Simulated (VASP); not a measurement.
# Density of states of Al₂O₃

Al₂O₃ in the trigonal space group R3̄c, with a = 4.807 Å and c = 13.117 Å. Calculated in VASP with the PBE functional (a plane-wave cutoff of 520 eV and 12 × 12 × 12 k-points). The cell was relaxed with PBE. Zero is the top of the valence band.

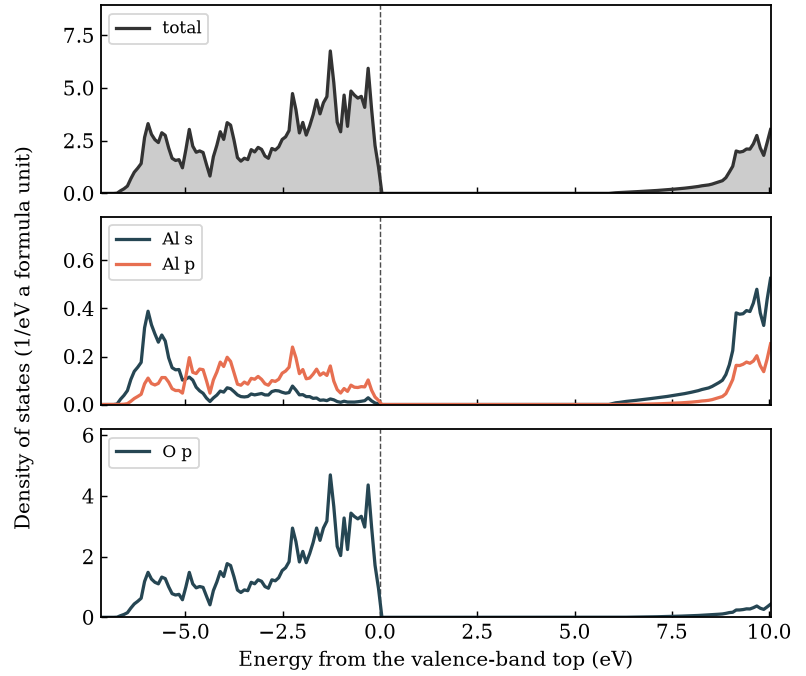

On the mesh of the run the filled and the empty states are 5.86 eV apart. From about −6.7 eV up to zero the filled states follow one another without a break and hold 18 electrons a formula unit; taken together they are mostly O p (about 60 %). The run's other 6 electrons a formula unit lie deeper. PBE as a rule gives too small a gap, so the measured one is probably larger. Just above the gap the states are so sparse that the curve seems empty up to about 6.2 eV. Shares are parts of the total, and like the curves by orbital they count only what lies inside spheres round the atoms.

Cost of the run (VASP, SCF and DOS, PBE, Al2O3, 10 atoms, k-mesh 12×12×12, cutoff 520 eV): 4.6 min of wall time on 2 MPI ranks of AMD EPYC 9R45 (Zen 5), shared host.
